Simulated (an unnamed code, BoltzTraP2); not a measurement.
# Carriers in SiC (Moissanite 3C)

How do electrons and holes move in SiC (Moissanite 3C)? Find the band edges, their curvature and the transport coefficients against doping.

Method: DFT PBE, scalar-relativistic, plane waves, PAW, in the unnamed code.

The experiments to compare with:

“Insight into the structural, elastic and electronic properties of a new orthorhombic 6O-SiC polytype” (2020, pmc:7200658) quotes from earlier work for SiC, cubic 3C zincblende (literature value): band gap (indirect gap) 2.4 eV [literature value; measurement temperature and method not stated].

Most raw output is cut from this account.

## Step 1: Starting point

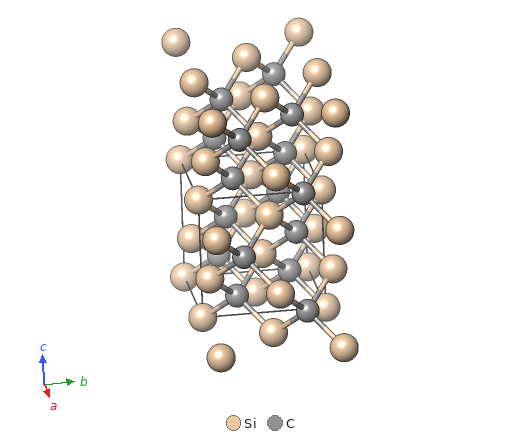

The starting structure, seen slightly off an axis (silicon light orange, carbon grey). 2×1×2 cells are drawn. This picture shows the conventional cell, with its axes. Bonds to atoms that aren't drawn are left out. Some periodic images of atoms are drawn too.

## Step 2: A first look on a coarse mesh

A coarse mesh with broad smearing shows cheaply whether there is a gap and how far the cell is from rest. The later settings follow from it.

input.yaml

```yaml
crystal:
  lattice:
    - [0.0, 2.179, 2.179]
    - [2.179, 0.0, 2.179]
    - [2.179, 2.179, 0.0]
  atoms:
    - { symbol: Si, position: [0.0, 0.0, 0.0] }
    - { symbol: C, position: [0.75, 0.75, 0.75] }
kpoints:
  mp_grid: { grid: [8, 8, 8] }
hamiltonian:
  xc: pbe
scf:
  occupations: { method: gaussian, width: 0.05 }
output:
  forces: true
  stress: true
  eigenvalues: true
```

On the command line:

```console
$ dft run input.yaml --threads 4 --pin off --max-ram 9216MiB --backend cpu --events-out ev --progress --plain --runs-dir out
```

The job ended after 0.19 s (4 threads of Intel Xeon 6975P-C (Granite Rapids), shared host; peak memory 0.33 GiB; 0.45 s of CPU time).

Numbers from this step:

```yaml
free_energy: -887.1559 eV
pressure: 3.270 GPa
energy_per_atom: -443.5779 eV
volume_per_atom: 10.35 Å³
vbm_k: 0, 0, 0
cbm_k: 0, -0.5, -0.5
gap_on_the_ground_state_mesh: 1.359 eV
direct_gap_on_the_ground_state_mesh: 4.545 eV
```

The cell starts compressed (3.3 GPa), and the mesh shows a gap of 1.36 eV.

## Step 3: Run at the given cell

The cell keeps its given size, so that the results do not carry the functional's error in volume. Symmetry or small forces leave the ions in place.

input.yaml, the sections that differ from step 2:

```yaml
kpoints:
  mp_grid: { grid: [10, 10, 10] }
scf:
  occupations: { method: gaussian, width: 0.02 }
output:
  forces: true
  stress: true
  eigenvalues: true
  populations: true
  write_density: true
  write_potential: true
  elf: true
  volumetric_format: npy
# crystal, hamiltonian: as in step 2
```

Run time: 0.27 s. Hardware: 4 threads; peak memory 0.35 GiB; 0.76 s of CPU time.

This step gave:

- free energy: -887.1570 eV
- energy per atom: -443.5785 eV
- direct gap on the ground-state mesh: 4.546 eV

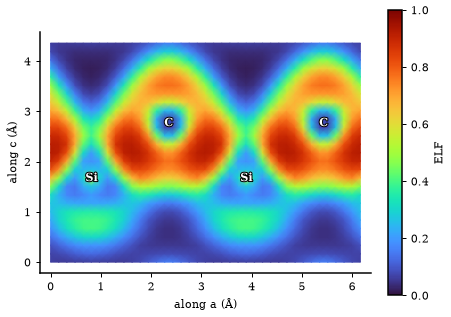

ELF in the ac plane of a cell with a along [110], b along [-110] and c along [001] of the cube at fractional y = 0.000, with atoms of Si and C within 0.2 Å of it. It is the smooth field of the valence electrons, not physical close to the nuclei. The map starts off the cell's origin, so that atoms lie inside it.

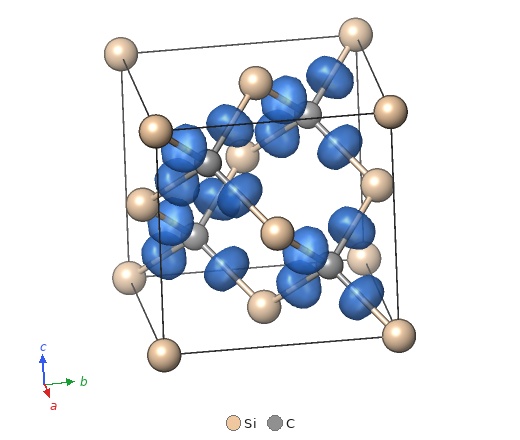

Surface of ELF = 0.84. Bonds to atoms that aren't drawn are left out.

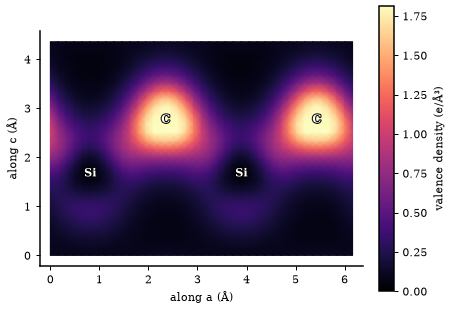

Valence density in the ac plane of a cell with a along [110], b along [-110] and c along [001] of the cube at fractional y = 0.000, with atoms of Si and C within 0.2 Å of it. It is the smooth field of the valence electrons, not physical close to the nuclei. The map starts off the cell's origin, so that atoms lie inside it.

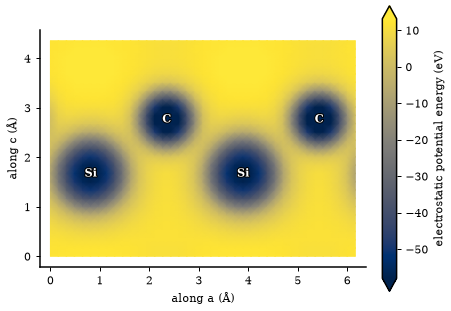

Electrostatic potential energy in the ac plane of a cell with a along [110], b along [-110] and c along [001] of the cube at fractional y = 0.000, with atoms of Si and C within 0.2 Å of it. With pseudopotentials it is smooth inside the atoms' cores, unlike the true potential. The map starts off the cell's origin, so that atoms lie inside it.

## Step 4: Band mesh and path

Transport needs the bands over the whole zone. They are solved at fixed density on 24×24×24 points, with empty bands.

input.yaml, the sections that differ from step 3:

```yaml
kpoints:
  mp_grid: { grid: [10, 10, 10] }
  band_path:
    path:
      - [[0.0, 0.0, 0.0], [-0.5, -0.5, 0.0], [-0.375, -0.375, 0.25]]
      - [[-0.375, 0.0, 0.375], [0.0, 0.0, 0.0], [0.0, 0.0, 0.5], [-0.5, -0.25, 0.25], [-0.5, -0.5, 0.0]]
    npoints: 8
scf:
  occupations: { method: gaussian, width: 0.01 }
  n_extra_bands: 8
output:
  eigenvalues: true
  boltztrap: { nscf_kmesh: [24, 24, 24] }
checkpoint:
  read: start.run
  write: ck
  compress: false
  write_wavefunctions: false
  write_every: 100000
# crystal, hamiltonian: as in step 3
```

It took 1 s on 4 threads; peak memory 0.36 GiB; 3.5 s of CPU time.

Electronic bands along the path, in eV, zero at the Fermi level of the run; v1 is the highest filled band, c1 the lowest empty one:

```
    point     v3     v2     v1    c1    c2
        Γ  -0.68  -0.68  -0.68  5.53  6.63
        X  -8.48  -3.87  -3.87  0.68  3.65
        U  -7.95  -6.22  -3.27  2.43  7.09
jump to K  -7.95  -6.22  -3.27  2.43  7.09
        Γ  -0.68  -0.68  -0.68  5.53  6.63
        L  -9.21  -1.73  -1.73  4.75  6.55
        W  -7.70  -5.67  -5.36  4.53  8.76
        X  -8.48  -3.87  -3.87  0.68  3.65
```

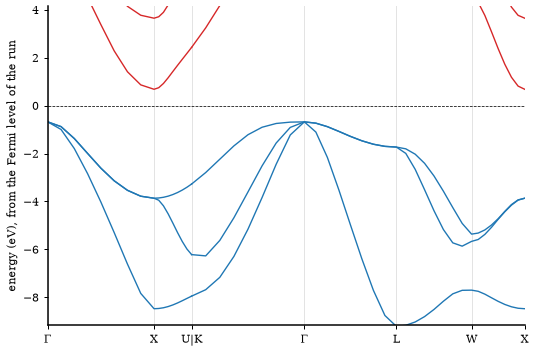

Electronic bands along the path; lines of filled and empty bands in two colours.

On this path the gap is indirect, 1.36 eV, with the valence top at Γ and the conduction bottom at X. The least direct gap is 4.55 eV.

## Step 5: Effective masses

The curvature is taken from levels at small steps around each extremum, in 13 directions and at two step lengths.

input.yaml, the sections that differ from step 4:

```yaml
kpoints:
  mp_grid: { grid: [10, 10, 10] }
output:
  eigenvalues: true
  eigenstates:
    kpoints:
      - [0.0, -0.5, -0.5]
      - [0.0, -0.497225611, -0.497225611]
      - [0.002774389, -0.5, -0.497225611]
      - [0.002774389, -0.497225611, -0.5]
      - [0.001961789, -0.498038211, -0.496076421]
      - [-0.001961789, -0.498038211, -0.5]
      - [0.001961789, -0.496076421, -0.498038211]
      - [-0.001961789, -0.5, -0.498038211]
      [... 98 more points cut here ...]
# crystal, hamiltonian, scf, checkpoint: as in step 4
```

Elapsed: 0.44 s, on 4 threads; peak memory 0.34 GiB; 1.4 s of CPU time.

This step gave:

- gap: 1.359 eV
- least direct gap at the extrema: 4.546 eV

Principal masses from central differences at 0.008 and 0.03 1/Å; none where several bands meet, where no mass tensor could be fitted or where the gap at the point is too small for a parabola. Band extrema:

```
      band  point  k1    k2    k3  valleys in the zone  degeneracy  E - E_VBM (eV)  direct gap there (eV)  m1 (m_e)  m2 (m_e)  m3 (m_e)  DOS mass of one valley (m_e)  conductivity mass (m_e)  non-parabolicity (1/eV)
conduction      X   0  -0.5  -0.5                    3           1           1.359                  4.546     0.218     0.218     0.631                         0.311                    0.279                        -
   valence      Γ   0     0     0                    1           3               0                  6.214         -         -         -                             -                        -                        -
```

Cartesian directions of the cell. Directional masses, by row:

```
      band  point  branch from the edge  offset from the edge (eV)  m along 100 (m_e)  m along 010 (m_e)  m along 001 (m_e)  m along 110 (m_e)  m along 101 (m_e)  m along 011 (m_e)  m along 111 (m_e)
conduction      X                     1                          0              0.665              0.216              0.216              0.319              0.319              0.222              0.281
   valence      Γ                     1                          0              0.595              0.595              0.595               14.8               14.8               14.8               1.65
   valence      Γ                     2                          0              0.595              0.595              0.595              0.595              0.595              0.595               1.65
   valence      Γ                     3                          0              0.368              0.368              0.368              0.231              0.231              0.231              0.205
```

The band alignment (eV, zero at the valence-band maximum):

```
              energy (eV)
conduction X         1.36
   valence Γ         0.00
   valence Γ         0.00
   valence Γ         0.00
```

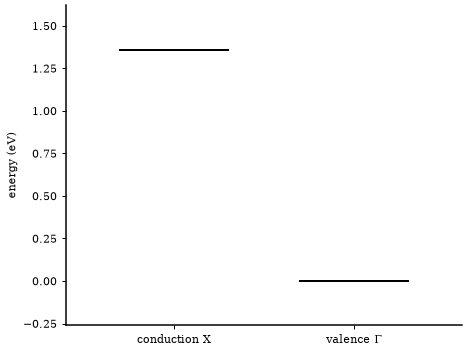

Band alignment.

The refined gap is 1.359 eV, within a few meV of the value on the ground-state mesh. The valence top is threefold here, which spin–orbit coupling would split.

[end of part 1 of 3]

[Launcher and loader lines and one remark on files are left out of these logs.]

[Logs are printed without paths, hosts, clocks, repeated set-up lines and the standing remarks that a program may print on its own settings, such as how far it seeks lower states.]

[Hosts, paths, dates, database ids (printed as entryN), source tags and the programs' standing remarks are cut or masked in the printed files.]
